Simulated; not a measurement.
# GaN: what the settings do to the optical spectrum

How far do the settings move the optical read-outs of GaN? The cell comes from an older database entry, whose edges can differ from later determinations, mostly by under a per cent.

Program: an electronic-structure code. Level of theory: DFT, PBE, plane-wave PAW, default files, scalar-relativistic, independent-particle optical response without local fields. Results are calculated unless marked as measured.

The database entry behind the starting cell differs from later determinations by our own check (about 0.3 % short, ideal inner coordinate), so it need not match the best structure at ambient conditions.

In doubt: masses and optical values from hybrid runs of this build are listed as unsure, which bears on optical spectra.

**1. Set-up**

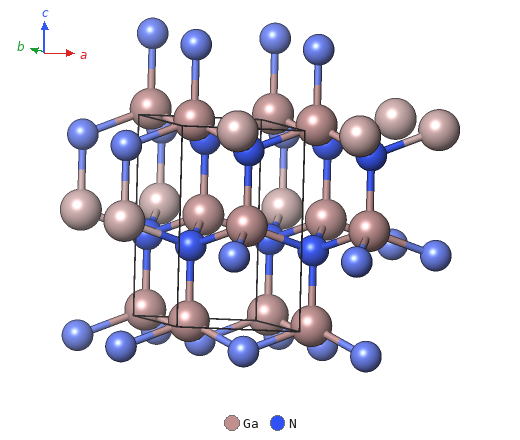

The starting structure, seen slightly off an axis (gallium pink, nitrogen blue). 2×2×1 cells are drawn. Some periodic images of atoms are drawn too.

**2. Spectrum**

The spectrum is a sum over vertical transitions between filled and empty bands at the fixed density, so many empty bands are needed.

input.yaml

```yaml
crystal:
  lattice:
    - [3.18, 0.0, 0.0]
    - [-1.59, 2.753960784, 0.0]
    - [0.0, 0.0, 5.166]
  atoms:
    - { symbol: Ga, position: [0.6666666667, 0.3333333333, 0.5] }
    - { symbol: Ga, position: [0.3333333333, 0.6666666667, 0.0] }
    - { symbol: "N", position: [0.6666666667, 0.3333333333, 0.875] }
    - { symbol: "N", position: [0.3333333333, 0.6666666667, 0.375] }
kpoints:
  mp_grid: { grid: [8, 8, 5] }
scf:
  occupations: { method: fixed }
hamiltonian:
  xc: pbe
  pseudopotentials: { kind: paw }
output:
  optics:
    e_range: [0, 20]
    de: 0.05
    sigma: 0.1
    nscf_kmesh: { grid: [12, 12, 6] }
    bands: { spectra_wanted_up_to: 20 }
```

On the command line:

```sh
dft run input.yaml --threads 4 --pin off --max-ram 8192MiB --backend cpu --events-out ev --progress --plain --runs-dir out
```

Numbers of over 12 decimals in the logs are rounded to 6 here.

The program printed:

```text
[...]
Crystal: 4 atoms, lattice volume = 45.242 Å³
Basis set: ecut = 420 eV, 881 PW (Γ)
Bands: 22, of which v1, the nominal top of the filled ones, is band 18 counted from 1 (17 counted from 0)
[...]
Space group: P63mc (ITA 186), of the structure as read, at distance tolerance 3.6e-5 Å
k-points: 30 of 320 (time reversal used)
[...]
preconditioner: auto → Resta (q_TF=auto, 2.626 Å⁻¹)  ε∞=5.0  [insulator: Δε(μ)=1.958 eV  Ē_g=16.647 eV  n_scr=22 (ndim 8)  ℏωp=33.1 eV  f_vac=0.008  ε∞_Penn≈5.0]
[...]
SCF 1 converged in 9 iterations: F = -8335.795994 eV  dr2 = 2.37e-12
[...]
SCF converged after 9 iterations
Free energy (F): -8335.795994 eV
[...]
Fermi energy:    9.852163 eV
[...]
(head of the table of spectra)
# eps_inf(xx yy zz) = 5.879899 5.879899 5.997069
# eps_inf_bands = all
# eps_inf_summed_bands(xx yy zz) = 5.784426 5.784426 5.902022
# eps_inf_completed(xx yy zz) = 5.879899 5.879899 5.997069
# k_sum = mesh_cells
# eps2_relative_error = 0.0004
# eps_inf_relative_error = 0.0037
# f_sum_n_eff(xx yy zz) = 16.004837 16.004837 16.025421 of n_electrons = 36.000000
# f_sum_n_eff_momentum_only(xx yy zz) = 14.750903 14.750903 14.722631
# n_bands = 44
# n_bands_set_by = photon_energy
# valid_up_to_ev = 32.259550
# evaluated_top_ev = 52.100000
# all_electron_strengths = true
# band_completion = completed
# lanczos_steps = 7
# wanted_up_to_ev = 20.000000
# change_inside_cells = 0.0006 (estimated)
```

Elapsed: 35 s, on 4 threads of Arm Neoverse V2, shared host; peak memory 0.97 GiB.

This step gave:

- electronic dielectric constant ε∞, mean over x, y and z (by symmetry where fewer were run): 5.919
- absorption onset, first axis (α over 10⁴ cm⁻¹, or the direct gap if that lies higher): 1.985 eV
- main peak of Im epsilon, first axis: 7.874 eV
- photocurrent from vertical transitions in a film 500 nm thick on a perfect mirror (two passes), AM1.5G, no front reflection, all carriers collected: 14.52 mA/cm²
- least direct gap on the mesh: 1.964 eV
- bands summed: 44
- spectra valid up to: 32.26 eV
- program's estimate of the k-sum error in Im epsilon: 0.04 %
- electrons in the f-sum: 16.00

The Im ε has structure finer than the step of the table below, so its rows give means over 1 eV, whole bins alone (the curve runs from 0 to 20 eV). Peaks (eV: height): E ∥ x or y 6.6: 8.33, 7.8: 9.03, 9.1: 7.44, 11.0: 7.56; E ∥ z 5.8: 9.70, 7.8: 8.80, 9.8: 6.80, 10.8: 11.1, 11.5: 9.20.

Im ε against photon energy; means over each step:

| photon energy (eV) | E ∥ x or y | E ∥ z |
| --- | --- | --- |
| 1 | 0 | 0 |
| 2 | 0.425 | 0.388 |
| 3 | 1.27 | 1.38 |
| 4 | 1.53 | 1.74 |
| 5 | 2.46 | 2.42 |
| 6 | 6.14 | 7.96 |
| 7 | 6.85 | 7.15 |
| 8 | 7.67 | 6.69 |
| 9 | 6.16 | 4.11 |
| 10 | 5.10 | 4.92 |
| 11 | 6.53 | 8.55 |
| 12 | 5.14 | 5.01 |
| 13 | 2.38 | 1.99 |
| 14 | 1.81 | 1.66 |
| 15 | 1.23 | 1.52 |
| 16 | 0.854 | 0.935 |
| 17 | 0.821 | 0.653 |
| 18 | 0.702 | 0.638 |
| 19 | 0.631 | 0.591 |

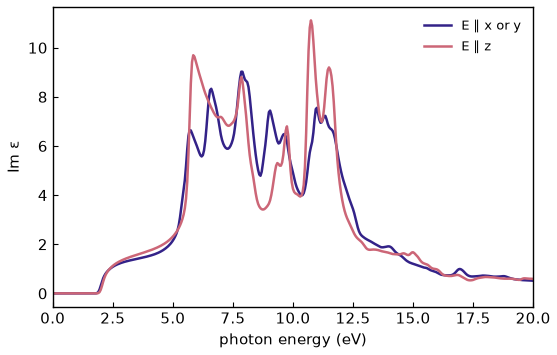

Im ε, plotted against photon energy.

**3. Base functional on a coarse mesh, 8×8×5**

To tell the functional's effect from that of the sum over k, the base functional is repeated as a sum at the points of a coarse mesh.

input.yaml, the sections that differ from step 2:

```yaml
kpoints:
  mp_grid: { grid: [6, 6, 3] }
scf:
  occupations: { method: fixed }
  n_extra_bands: 16
output:
  optics:
    e_range: [0, 15]
    de: 0.05
    sigma: 0.2
    nscf_kmesh: { grid: [8, 8, 5] }
    kdotp_interpolation: "off"
    bands: scf
# crystal, hamiltonian: as in step 2
```

The program printed:

```text
[...]
Crystal: 4 atoms, lattice volume = 45.242 Å³
Basis set: ecut = 420 eV, 881 PW (Γ)
Bands: 34, of which v1, the nominal top of the filled ones, is band 18 counted from 1 (17 counted from 0)
[...]
k-points: 14 of 108 (time reversal used)
[...]
SCF 1 converged in 8 iterations: F = -8335.788828 eV  dr2 = 6.10e-12
[...]
SCF converged after 8 iterations
Free energy (F): -8335.788828 eV
[...]
Fermi energy:    9.855840 eV
[...]
(head of the table of spectra)
# eps_inf(xx yy zz) = 5.868050 5.868050 5.951834
# eps_inf_bands = summed_by_request
# eps_inf_summed_bands(xx yy zz) = 5.868050 5.868050 5.951834
# k_sum = mesh_points (output.optics.kdotp_interpolation: off)
# eps_inf_relative_error = 0.0430
# f_sum_n_eff(xx yy zz) = 13.818293 13.818293 13.803472 of n_electrons = 36.000000
# f_sum_n_eff_momentum_only(xx yy zz) = 13.445375 13.445375 13.380307
# n_bands = 34
# valid_up_to_ev = 21.242461
# evaluated_top_ev = 41.350000
# all_electron_strengths = true
```

It took 1.9 s on 4 threads; peak memory 0.31 GiB.

Numbers from this step:

* electronic dielectric constant ε∞, mean over x, y and z (by symmetry where fewer were run): 5.896
* least direct gap on the mesh: 1.963 eV
* bands summed: 34
* spectra valid up to: 21.24 eV
* electrons in the f-sum: 13.82

The sum runs over mesh points 0.29 Å⁻¹ apart with no interpolation, so peaks are partly noise of the mesh and static values carry its error.

The runs together, line E ∥ x or y. Im ε, E ∥ x or y against photon energy; read off at these points:

| photon energy (eV) | base run | base functional on a coarse mesh, 8×8×5 |
| --- | --- | --- |
| 1.0 | 0 | 0 |
| 2.0 | 0.308 | 2.07 |
| 3.0 | 1.29 | 2.58 |
| 4.0 | 1.52 | 1.71 |
| 5.0 | 2.15 | 4.79 |
| 5.7 | 6.64 | 4.27 |
| 6.0 | 6.00 | 5.17 |
| 6.5 | 7.93 | 10.1 |
| 6.6 | 8.33 | 9.22 |
| 7.0 | 6.45 | 7.16 |
| 7.8 | 8.77 | 10.2 |
| 8.0 | 8.70 | 11.4 |
| 9.0 | 7.38 | 7.05 |
| 10.0 | 4.92 | 5.74 |
| 11.0 | 7.56 | 7.47 |
| 12.0 | 4.98 | 4.27 |
| 13.0 | 2.24 | 2.17 |
| 14.0 | 1.91 | 1.50 |
| 15.0 | 1.21 | 1.43 |
| 16.0 | 0.845 | - |
| 17.0 | 0.977 | - |
| 18.0 | 0.722 | - |
| 19.0 | 0.633 | - |
| 20.0 | 0.516 | - |

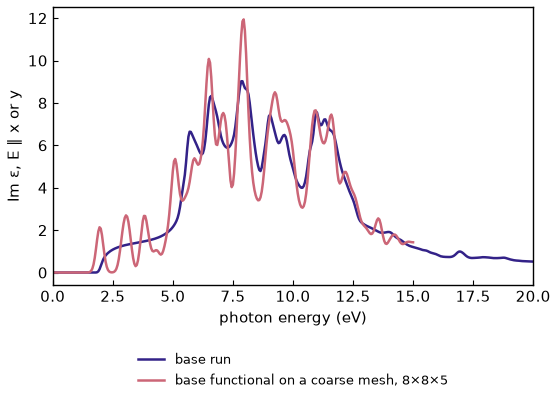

Im ε, E ∥ x or y against photon energy.

ε∞ goes from 5.92 to 5.90 and the least direct gap stays at 1.96 eV, in 5.4 % of the base run's time. The lines are 0.2 eV wide here and 0.1 eV there, which moves peaks by itself. This run lacks the estimate for the higher bands; the summed bands alone gave 5.82 in the other.

**4. Hybrid HSE06**

A hybrid functional mixes in exact exchange, which opens the gap towards quasiparticle values at a higher cost.

This step: DFT, HSE06, plane-wave PAW, default files, scalar-relativistic, independent-particle optical response without local fields.

Changes to input.yaml since step 3:

```diff
@@ -16,3 +16,3 @@
 hamiltonian:
-  xc: pbe
+  xc: hse06
   pseudopotentials: { kind: paw }
@@ -23,4 +23,3 @@
     sigma: 0.2
-    nscf_kmesh: { grid: [8, 8, 5] }
-    kdotp_interpolation: "off"
+    nscf_kmesh: { grid: [9, 9, 5] }
     bands: scf
```

The program printed:

```text
[...]
Crystal: 4 atoms, lattice volume = 45.242 Å³
Basis set: ecut = 420 eV, 881 PW (Γ)
Bands: 34, of which v1, the nominal top of the filled ones, is band 18 counted from 1 (17 counted from 0)
[...]
k-points: 14 of 108 (time reversal used)
[...]
SCF 4 converged in 4 iterations: F = -8336.814551 eV  dr2 = 4.81e-13
[...]
Free energy (F): -8336.814551 eV
[...]
Fermi energy:    9.020288 eV
[...]
(head of the table of spectra)
# eps_inf(xx yy zz) = 4.560286 4.560286 4.643607
# eps_inf_bands = summed_by_request
# eps_inf_summed_bands(xx yy zz) = 4.560286 4.560286 4.643607
# k_sum = mesh_points (a hybrid's exchange is known at the k-points alone)
# f_sum_n_eff(xx yy zz) = 15.399425 15.399425 15.358299 of n_electrons = 36.000000
# f_sum_n_eff_momentum_only(xx yy zz) = 11.775676 11.775676 11.723742
# n_bands = 34
# valid_up_to_ev = 17.603784
# evaluated_top_ev = 45.000000
# all_electron_strengths = true
```

The job ended after 15 min (4 threads; peak memory 1 GiB).

This step gave:

* electronic dielectric constant ε∞, mean over x, y and z (by symmetry where fewer were run): 4.588
* least direct gap on the mesh: 3.234 eV
* spectra valid up to: 17.60 eV
* electrons in the f-sum: 15.40

The sum runs over mesh points 0.25 Å⁻¹ apart with no interpolation, so peaks are partly noise of the mesh and static values carry its error.

The Im ε, E ∥ x or y has structure finer than the step of the table below, so its rows give means over 1 eV, whole bins alone (the curve runs from 0 to 15 eV). Peaks (eV: height): yardstick 3.0: 2.70, 5.1: 5.36, 6.5: 10.1, 7.1: 7.53, 8.0: 11.9, 9.2: 8.50, 10.9: 7.65; hybrid HSE06 4.2: 2.09, 5.0: 2.14, 7.3: 5.78, 8.0: 7.27, 9.3: 9.81, 10.7: 9.10, 13.1: 7.14.

The runs together, line E ∥ x or y. The Im ε, E ∥ x or y by photon energy; means over each step:

| photon energy (eV) | yardstick | hybrid HSE06 |
| --- | --- | --- |
| 1 | 4.5e-4 | 0 |
| 2 | 0.760 | 0 |
| 3 | 1.23 | 0.293 |
| 4 | 1.46 | 0.737 |
| 5 | 3.22 | 0.967 |
| 6 | 5.71 | 1.68 |
| 7 | 6.78 | 3.75 |
| 8 | 7.46 | 6.10 |
| 9 | 6.28 | 6.65 |
| 10 | 5.33 | 4.74 |
| 11 | 6.27 | 6.36 |
| 12 | 5.16 | 4.29 |
| 13 | 2.46 | 6.35 |
| 14 | 1.76 | 4.08 |

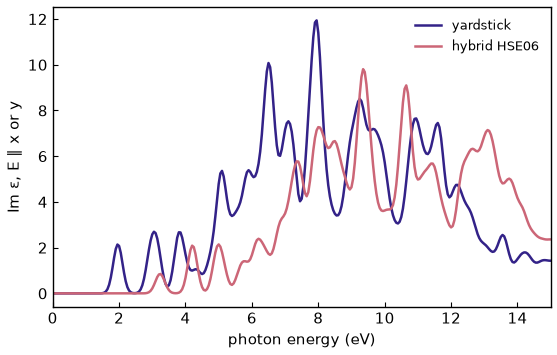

Im ε, E ∥ x or y against photon energy.

Against “base functional on a coarse mesh, 8×8×5”: ε∞ goes from 5.90 to 4.59 and the least direct gap goes from 1.96 to 3.23 eV, at 467 times that run's time.

**5. Functional r2SCAN**

The geometry of step 2 again, with the functional and the cutoff changed.

One rung up from the GGA: a meta-GGA.

This step: DFT, r2SCAN, plane-wave PAW, default files, scalar-relativistic, independent-particle optical response without local fields.

Changes to input.yaml since step 4:

```diff
@@ -11,8 +11,7 @@
 kpoints:
-  mp_grid: { grid: [6, 6, 3] }
+  mp_grid: { grid: [8, 8, 5] }
 scf:
   occupations: { method: fixed }
-  n_extra_bands: 16
 hamiltonian:
-  xc: hse06
+  xc: r2scan
   pseudopotentials: { kind: paw }
@@ -20,6 +19,6 @@
   optics:
-    e_range: [0, 15]
+    e_range: [0, 20]
     de: 0.05
-    sigma: 0.2
-    nscf_kmesh: { grid: [9, 9, 5] }
-    bands: scf
+    sigma: 0.1
+    nscf_kmesh: { grid: [12, 12, 6] }
+    bands: { spectra_wanted_up_to: 20 }
```

Total energies of two functionals don't compare. The cutoff isn't typed and follows the default for these files.

The program printed:

```text
[...]
Crystal: 4 atoms, lattice volume = 45.242 Å³
Basis set: ecut = 500 eV, 1129 PW (Γ), exchange–correlation on 96×96×160 points (64 copies of the dense FFT grid, shifted against one another)
Bands: 22, of which v1, the nominal top of the filled ones, is band 18 counted from 1 (17 counted from 0)
[...]
k-points: 30 of 320 (time reversal used)
[...]
SCF 1 converged in 10 iterations: F = -8352.771521 eV  dr2 = 1.30e-12
[...]
SCF converged after 10 iterations
Free energy (F): -8352.771521 eV
[...]
Fermi energy:    9.575274 eV
[...]
(head of the table of spectra)
# eps_inf(xx yy zz) = 5.313868 5.313868 5.414649
# eps_inf_bands = all
# eps_inf_summed_bands(xx yy zz) = 5.221362 5.221362 5.322596
# eps_inf_completed(xx yy zz) = 5.313868 5.313868 5.414649
# k_sum = mesh_cells
# eps2_relative_error = 0.0003
# eps_inf_relative_error = 0.0038
# f_sum_n_eff(xx yy zz) = 16.666438 16.666438 16.692934 of n_electrons = 36.000000
# f_sum_n_eff_momentum_only(xx yy zz) = 14.066135 14.066135 14.042980
# n_bands = 44
# n_bands_set_by = photon_energy
# valid_up_to_ev = 33.612608
# evaluated_top_ev = 54.350000
# all_electron_strengths = true
# band_completion = completed
# lanczos_steps = 7
# wanted_up_to_ev = 20.000000
# change_inside_cells = 0.0005 (estimated)
```

The job ended after 45 s (4 threads; peak memory 1.1 GiB).

Numbers from this step:

| Item | Value |
| --- | --- |
| electronic dielectric constant ε∞, mean over x, y and z (by symmetry where fewer were run) | 5.347 |
| absorption onset, first axis (α over 10⁴ cm⁻¹, or the direct gap if that lies higher) | 2.401 eV |
| main peak of Im epsilon, first axis | 8.440 eV |
| photocurrent from vertical transitions in a film 500 nm thick on a perfect mirror (two passes), AM1.5G, no front reflection, all carriers collected | 7.250 mA/cm² |
| least direct gap on the mesh | 2.383 eV |
| bands summed | 44 |
| spectra valid up to | 33.61 eV |
| program's estimate of the k-sum error in Im epsilon | 0.03 % |
| electrons in the f-sum | 16.67 |

The Im ε, E ∥ x or y has structure finer than the step of the table below, so its rows give means over 1 eV, whole bins alone (the curve runs from 0 to 20 eV). Peaks (eV: height): base run 6.6: 8.33, 7.8: 9.03, 9.1: 7.44, 11.0: 7.56; functional r2SCAN 7.2: 7.66, 8.4: 8.09, 9.7: 6.80, 11.7: 7.17.

The runs together, line E ∥ x or y. Table of Im ε, E ∥ x or y by photon energy; means over each step:

| photon energy (eV) | base run | functional r2SCAN |
| --- | --- | --- |
| 1 | 0 | 0 |
| 2 | 0.425 | 0.0460 |
| 3 | 1.27 | 0.923 |
| 4 | 1.53 | 1.25 |
| 5 | 2.46 | 1.56 |
| 6 | 6.14 | 4.04 |
| 7 | 6.85 | 6.34 |
| 8 | 7.67 | 6.46 |
| 9 | 6.16 | 6.07 |
| 10 | 5.10 | 6.10 |
| 11 | 6.53 | 4.56 |
| 12 | 5.14 | 6.54 |
| 13 | 2.38 | 4.00 |
| 14 | 1.81 | 2.09 |
| 15 | 1.23 | 1.67 |
| 16 | 0.854 | 1.14 |
| 17 | 0.821 | 0.799 |
| 18 | 0.702 | 0.791 |
| 19 | 0.631 | 0.684 |

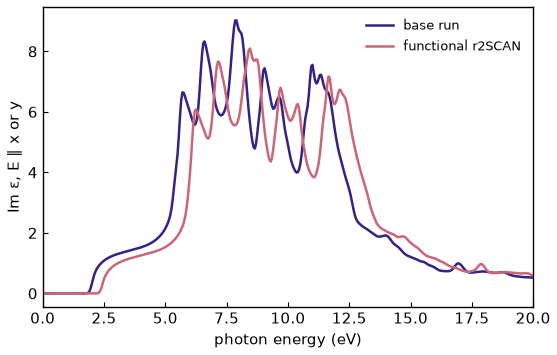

Im ε, E ∥ x or y, plotted against photon energy.

ε∞ goes from 5.92 to 5.35, the least direct gap goes from 1.96 to 2.38 eV, the onset goes from 1.98 to 2.40 eV and the main peak goes from 7.87 to 8.44 eV, at 1.3 times the base run's time.

**6. Functional LDA**

The cell stays as it is, so only the potential changes with the functional.

This step: DFT, LDA, plane-wave PAW, default files, scalar-relativistic, independent-particle optical response without local fields.

Changes to input.yaml since step 5:

```diff
@@ -15,3 +15,3 @@
 hamiltonian:
-  xc: r2scan
+  xc: lda
   pseudopotentials: { kind: paw }
```

The program printed:

```text
[...]
Crystal: 4 atoms, lattice volume = 45.242 Å³
Basis set: ecut = 420 eV, 881 PW (Γ)
Bands: 22, of which v1, the nominal top of the filled ones, is band 18 counted from 1 (17 counted from 0)
[...]
k-points: 30 of 320 (time reversal used)
[...]
SCF 1 converged in 9 iterations: F = -8164.172539 eV  dr2 = 3.36e-12
[...]
SCF converged after 9 iterations
Free energy (F): -8164.172539 eV
[...]
Fermi energy:    9.481835 eV
[...]
(head of the table of spectra)
# eps_inf(xx yy zz) = 5.990350 5.990350 6.096344
# eps_inf_bands = all
# eps_inf_summed_bands(xx yy zz) = 5.894223 5.894223 6.000649
# eps_inf_completed(xx yy zz) = 5.990350 5.990350 6.096344
# k_sum = mesh_cells
# eps2_relative_error = 0.0004
# eps_inf_relative_error = 0.0037
# f_sum_n_eff(xx yy zz) = 16.009056 16.009056 16.032310 of n_electrons = 36.000000
# f_sum_n_eff_momentum_only(xx yy zz) = 14.796974 14.796974 14.769072
# n_bands = 44
# n_bands_set_by = photon_energy
# valid_up_to_ev = 32.168841
# evaluated_top_ev = 51.850000
# all_electron_strengths = true
# band_completion = completed
# lanczos_steps = 7
# wanted_up_to_ev = 20.000000
# change_inside_cells = 0.0007 (estimated)
```

Run time: 35 s. Hardware: 4 threads; peak memory 0.96 GiB.

This step gave:

* electronic dielectric constant ε∞, mean over x, y and z (by symmetry where fewer were run): 6.026
* absorption onset, first axis (α over 10⁴ cm⁻¹, or the direct gap if that lies higher): 1.994 eV
* main peak of Im epsilon, first axis: 7.742 eV
* photocurrent from vertical transitions in a film 500 nm thick on a perfect mirror (two passes), AM1.5G, no front reflection, all carriers collected: 14.35 mA/cm²
* least direct gap on the mesh: 1.973 eV
* spectra valid up to: 32.17 eV
* program's estimate of the k-sum error in Im epsilon: 0.04 %
* electrons in the f-sum: 16.01

The Im ε, E ∥ x or y has structure finer than the step of the table below, so its rows give means over 1 eV, whole bins alone (the curve runs from 0 to 20 eV). Peaks (eV: height): base run 6.6: 8.33, 7.8: 9.03, 9.1: 7.44, 11.0: 7.56; functional LDA 6.5: 8.74, 7.8: 9.48, 8.9: 7.51, 10.8: 7.55.

The runs together, line E ∥ x or y. Table of Im ε, E ∥ x or y by photon energy; means over each step:

| photon energy (eV) | base run | functional LDA |
| --- | --- | --- |
| 1 | 0 | 0 |
| 2 | 0.425 | 0.419 |
| 3 | 1.27 | 1.28 |
| 4 | 1.53 | 1.55 |
| 5 | 2.46 | 2.79 |
| 6 | 6.14 | 6.57 |
| 7 | 6.85 | 7.00 |
| 8 | 7.67 | 7.77 |
| 9 | 6.16 | 6.55 |
| 10 | 5.10 | 4.96 |
| 11 | 6.53 | 6.88 |
| 12 | 5.14 | 4.67 |
| 13 | 2.38 | 2.24 |
| 14 | 1.81 | 1.75 |
| 15 | 1.23 | 1.16 |
| 16 | 0.854 | 0.814 |
| 17 | 0.821 | 0.801 |
| 18 | 0.702 | 0.688 |
| 19 | 0.631 | 0.635 |

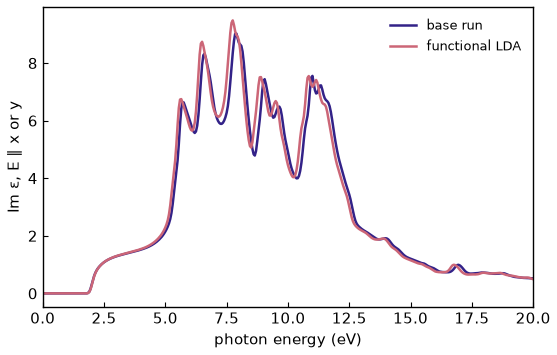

Im ε, E ∥ x or y against photon energy.

ε∞ goes from 5.92 to 6.03, the least direct gap goes from 1.96 to 1.97 eV, the onset goes from 1.98 to 1.99 eV and the main peak goes from 7.87 to 7.74 eV, at about the same cost.

(Part 1 of 2 ends here.)

[Logs are printed without paths, hosts, clocks, repeated set-up lines and the standing remarks that a program may print on its own settings, such as how far it seeks lower states.]

[Hosts, paths, dates, database ids (printed as entryN), source tags and the programs' standing remarks are cut or masked in the printed files.]
